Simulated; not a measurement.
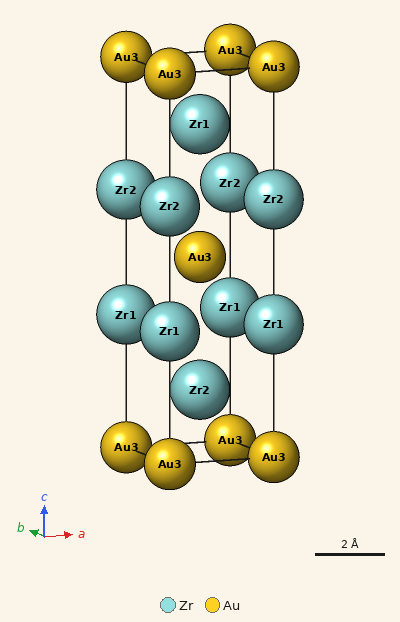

Figure 1. The structure (spheres-only view of the cell 2 times as large as that of the calculation, set on its symmetry axes, seen slightly off an axis; atoms are numbered from 1 in the order of the input). An atom can appear more than once, as a periodic image.

Zr2Au: single-point calculation

- system: Zr2Au (I4/mmm, 3 atoms in the cell)
- method: DFT PBEsol, scalar-relativistic, plane waves, PAW, no spin polarisation

The structure derives from an entry of the Crystallography Open Database. Figures and captions count atoms from 1; the log counts them from 0 in places.

Input file
```yaml
crystal:
  lattice:
    - [-1.636, 1.636, 5.75]
    - [1.636, -1.636, 5.75]
    - [1.636, 1.636, -5.75]
  atoms:
    - { symbol: Zr, position: [0.34, 0.34, 0.0] }
    - { symbol: Zr, position: [0.66, 0.66, 0.0] }
    - { symbol: Au, position: [0.0, 0.0, 0.0] }
basis:
  ecutwfc: 420
kpoints:
  mp_grid: { grid: [8, 8, 8] }
hamiltonian:
  xc: pbesol
scf:
  occupations: { method: gaussian, width: 0.1 }
output:
  forces: true
  stress: true
  eigenvalues: true
```

Command:
```bash
dft run input.yaml --threads 1 --pin off --max-ram 3072MiB --backend cpu --events-out ev --progress --plain --runs-dir out
```

The program's output
```
basis.fft_grid_basis auto: the FFT boxes are laid along the combinations [[1, 0, 1], [0, 1, 1], [0, 0, 1]] of the cell's own vectors, 3.272, 3.272 and 6.198 Å long. The dense box has 24×24×45 points. Along the cell's own vectors, as sized, it would have 45×45×45, 3.52 times as many. Of the 16 symmetry operations that the crystal satisfies within crystal.symmetry.tolerance (time reversal apart; of a slab, those that keep its plane) the dense box along the cell's own vectors carries 16, and the one as laid loses 12 of those. basis.fft_grid_basis: typed keeps the cell's own vectors: state it where this run's energies or levels are differenced outside the engine with another run's, or held beside a run that keeps those vectors.
Engine: dft, aarch64-unknown-linux-gnu
Pseudopotentials: kind: paw
Pseudopotential: Zr, paw, valence charge 12, recommended cutoff 420 eV (normal), Zr.paw
Pseudopotential: Au, paw, valence charge 19, recommended cutoff 420 eV (normal), Au.paw
Functional definition: PBEsol
  exchange = pbesol_x
  correlation = pbesol_c
Crystal: 3 atoms, lattice volume = 61.559 Å³
Basis set: ecut = 420 eV, 1215 PW (Γ), FFT grids on a1+a3, a2+a3, a3, exchange–correlation on 48×48×90 points (8 copies of the dense FFT grid, shifted against one another)
Bands: 26, of which v1, the nominal top of the filled ones, is band 22 counted from 1 (21 counted from 0)
Symmetry: 16 space group operations
Space group: I4/mmm (ITA 139), of the structure as read, at distance tolerance 3.9e-5 Å
k-points: 59 of 512
Non-local potential: Zr, projectors of the file, l = 0: 3, l = 1: 2, l = 2: 2, l = 3: 2
Non-local potential: Au, projectors of the file, l = 0: 3, l = 1: 2, l = 2: 2, l = 3: 1
PAW form: soft (Blöchl's): semilocal exchange-correlation on the pseudo side does not see the compensation charge
PAW frozen core: Zr, regenerated for the run's functional, and the local potential with it (the file was generated under x = pbe(κ = 0.804, μ = 0.2195149727645171), c = pbe(β = 0.06672455060314922))
PAW frozen core: Au, regenerated for the run's functional, and the local potential with it (the file was generated under x = pbe(κ = 0.804, μ = 0.2195149727645171), c = pbe(β = 0.06672455060314922))
PAW one-centre angular grid: Zr, 590 points (default); XC on 64 Gauss nodes
PAW one-centre angular grid: Au, 590 points (default); XC on 64 Gauss nodes
Initial density: superposition of atomic densities (neutral atoms: chi_scale 0, normalization atom), corrected by the library's trained network
Initial wavefunctions: pseudopotential atomic-orbital guess
Functional: x = pbesol(κ = 0.804, μ = 0.12345679012345678), c = pbesol(β = 0.046)
SCF iter   1: F=—  HF=-21265.686272 eV  |F-HF|=—  |Δ(HF+E_count)|=         —  Δρ=5.83e-3  dr2=2.15e-2  ethr=1.77e-3  ⟨swp⟩=3.9  Hψ=5237  notcnv=0
preconditioner: auto → Kerker (q_TF=auto, 2.570 Å⁻¹)  [metal: Δε(μ)=0.067 eV  Ē_g=5.175 eV  σ=0.100 eV  W_gap=0.35  n_scr=20 (ndim 8)  ℏωp=20.6 eV  f_vac=0.000  D(μ)=1.32/eV (n_scr^D=2)]
SCF iter   2: F=—  HF=-21265.684806 eV  |F-HF|=—  |Δ(HF+E_count)|=   1.47e-3  Δρ=3.36e-3  dr2=9.35e-3  ethr=5.00e-5  ⟨swp⟩=1.2  Hψ=2026  notcnv=0
SCF iter   3: F=—  HF=-21265.683284 eV  |F-HF|=—  |Δ(HF+E_count)|=   1.52e-3  Δρ=5.84e-4  dr2=3.11e-4  ethr=2.17e-5  ⟨swp⟩=2.0  Hψ=1789  notcnv=0
SCF iter   4: F=—  HF=-21265.683226 eV  |F-HF|=—  |Δ(HF+E_count)|=   5.78e-5  Δρ=2.33e-4  dr2=3.42e-5  ethr=7.24e-7  ⟨swp⟩=2.1  Hψ=2146  notcnv=0
SCF iter   5: F=—  HF=-21265.683227 eV  |F-HF|=—  |Δ(HF+E_count)|=   1.30e-6  Δρ=4.01e-5  dr2=1.04e-6  ethr=7.96e-8  ⟨swp⟩=2.8  Hψ=2296  notcnv=0
SCF iter   6: F=-21265.683227 eV  HF=-21265.683227 eV  |F-HF|=7.21e-9  |Δ(HF+E_count)|=   1.36e-7  Δρ=8.25e-6  dr2=3.79e-8  ethr=2.33e-10  ⟨swp⟩=6.2  Hψ=6617  notcnv=0
SCF 1 converged in 6 iterations: F = -21265.683227 eV  dr2 = 3.79e-8
  greatest PAW one-centre occupation: 1.001 electrons in one spin orbital (limit 2), on the Au atom at site 2 (counted from 0), in its partial waves of l = 0
SCF converged after 6 iterations
Free energy (F): -21265.683227 eV
Harris-Foulkes:  -21265.683227 eV  (|F-HF|=7.21e-9)
Internal energy: -21265.676271 eV  (E = F + TS)
E sigma→0 (E₀):  -21265.679749 eV
Entropy (-TS):   -0.006956 eV (-2.319 meV/atom)
Fermi energy:    16.456460 eV
--- Per-component energies (eV) ---
  E_band       = -440.758589
  E_kinetic    = 1270.890393
  E_local      = -3463.883799  (includes V_loc(G=0)·N_el)
  E_nonlocal   = 237.382661
  E_hartree    = 1348.654066
  E_xc         = -549.006572
  E_vxc        = -657.257857  (∫ρ·V_xc dr)
  E_paw        = -15364.394177  (= ΣΔE_a)
  E_vpaw       = -525.195866  (= ΣTr[D̂ρ^β])
  E_aug_tail   = 0.001411  (compensation charges beyond the density's cutoff)
  E_ewald      = -4745.961174
  E_core_change = 0.640920  (= ΣΔE_core)
  E_smearing   = -0.006956  (= −TS)
  E_closure    = -0.000000  (closes the sum)
  Σ components = -21265.683227   (vs F -21265.683227, Δ=0.00e0)
--- Forces (eV/Å), atoms counted from 1 ---
  atom   1  Zr    -0.00000000     0.00000000     0.07135764
  atom   2  Zr     0.00000000     0.00000000    -0.07135764
  atom   3  Au    -0.00000000     0.00000000    -0.00000000
  max |Σ_I F_I| component: 1.39e-17 eV/Å
--- Stress (GPa, compression-positive) ---
       -0.059970      -0.000000       0.000000
       -0.000000      -0.059970      -0.000000
        0.000000       0.000000      -0.079134
  P = ⅓ Tr σ = -0.0664 GPa (-0.664 kbar)
--- Band table (eV; the first three rows and the last of 59) ---
  k-point 0: bands = ["-89.9168", "-41.2847", "-41.2847", "-41.2485", "-32.4430", "-32.3034", "-10.7632", "-10.3572", "-10.3572", "-10.1725", "-10.1004", "-10.1004", "8.6515", "10.4170", "10.7946", "11.7770", "11.7770", "12.1696", "13.1874", "14.4832", "15.9002", "17.0919", "18.1409", "18.1409", "18.9483", "19.0069"]
  k-point 1: bands = ["-89.9167", "-41.2881", "-41.2879", "-41.2478", "-32.4222", "-32.3026", "-10.7388", "-10.4376", "-10.4262", "-10.1874", "-10.1467", "-10.1257", "9.2164", "10.6466", "11.0256", "11.5792", "11.6026", "11.9301", "13.8332", "14.9035", "15.4664", "17.1605", "17.3718", "17.9820", "18.0065", "18.6896"]
  k-point 2: bands = ["-89.9164", "-41.2961", "-41.2958", "-41.2462", "-32.3720", "-32.3005", "-10.7167", "-10.5893", "-10.5183", "-10.3454", "-10.2570", "-10.1229", "10.5108", "11.2120", "11.2715", "11.3085", "11.3871", "11.4829", "14.8710", "15.1997", "15.5638", "16.9762", "17.3344", "17.4197", "18.1863", "18.2375"]
  k-point 58: bands = ["-89.9168", "-41.2847", "-41.2847", "-41.2486", "-32.4370", "-32.3095", "-10.6767", "-10.3591", "-10.3591", "-10.2677", "-10.0984", "-10.0984", "9.2708", "10.3649", "10.7890", "11.7510", "11.7754", "11.7754", "12.1750", "14.9816", "15.8102", "16.4872", "17.2962", "17.2962", "19.3802", "19.4964"]
```

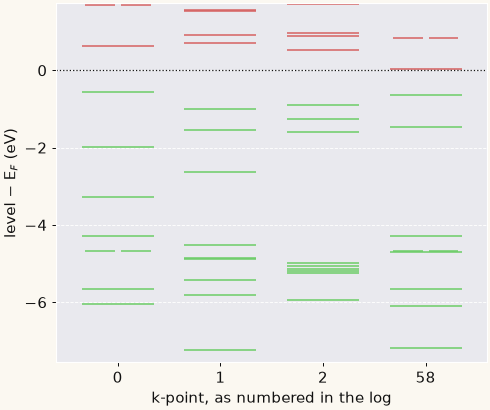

Figure 2. Kohn–Sham levels near the Fermi level (dotted) at the few k-points that the log prints; levels within 0.02 eV of each other stand side by side. The system is metallic on the full mesh.

Key numbers

- outcome: converged
- space group (tolerance 0.01 Å): I4/mmm (139)
- electrons treated: 43
- free energy: −21265.6832 eV
- Fermi energy: 16.456 eV
- gap on the k-point mesh: none (metallic)
- pressure: −0.07 GPa
- largest force (length of the vector): 0.071 eV/Å
- hardware: 1 thread of Arm Neoverse V1, 24 GiB of memory available, shared host
- wall time: 5 s
- peak memory: 0.37 GiB

Spin–orbit coupling is left out, which matters for Au.
